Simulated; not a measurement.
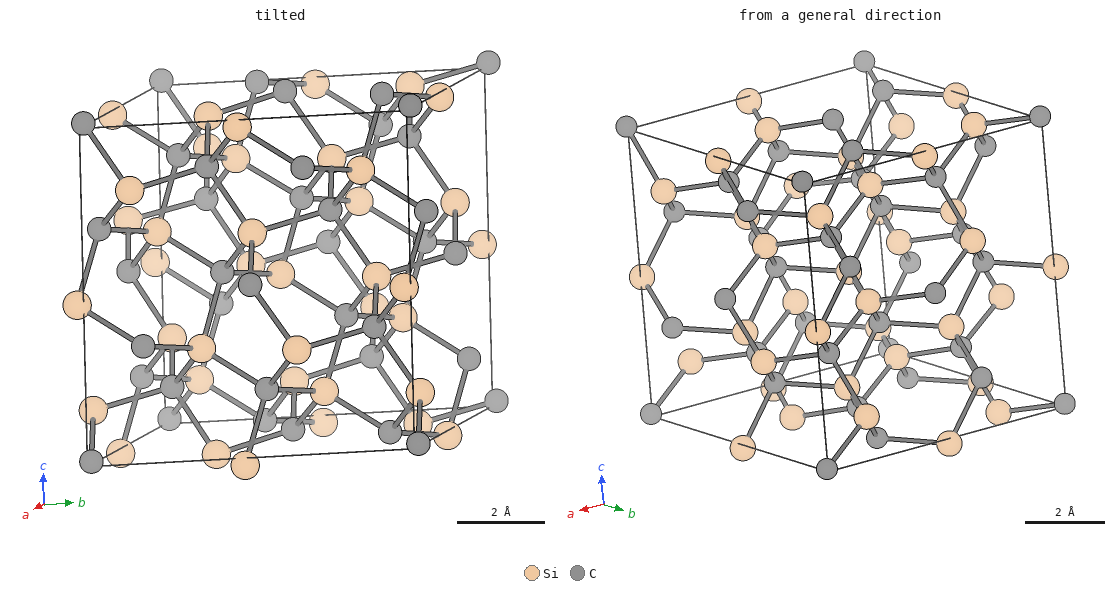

Ball-and-stick drawing of the structure, looking slightly off an axis and from a general direction. The parallelepiped is the supercell. The host is SiC, in a cell of 48 sites, and the cell carries a charge of +1.

### What imperfection does the supercell contain?

A carbon vacancy. Around the empty site lie four Si at about 1.9 Å.

Method used: DFT PBE, scalar-relativistic, plane waves, PAW. It ran with a basis cut at 420 eV, the zone sampled with 1×1×1 points, Gaussian smearing of 0.01 eV, collinear spins.

### Is there a net moment in the defective cell?

Yes, 1.0 μB in the cell.

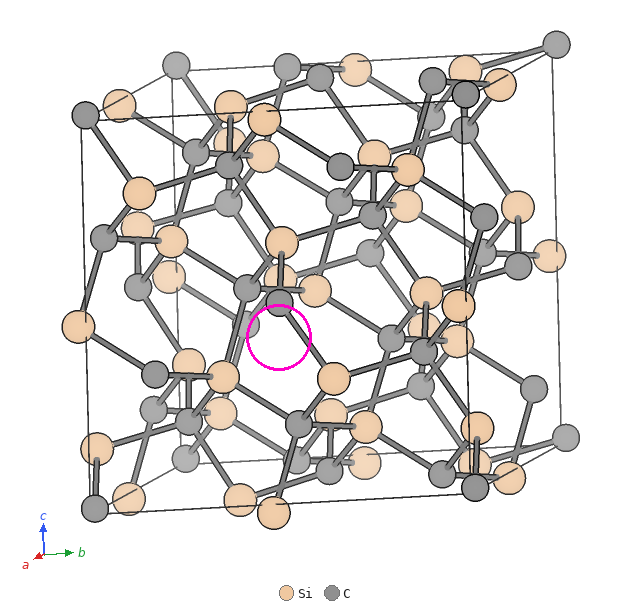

The same cell with a ring at the defect's site.

The atoms were relaxed in the host's cell with DFT PBE, scalar-relativistic, plane waves, PAW.

Timing: the PBE relaxation behind this (47 atoms in its input) took 4.6 s of wall time on 4 threads of Intel Xeon 6975P-C (Granite Rapids), with a peak memory of 0.78 GiB. The machine was shared with other jobs. The program was a development build.
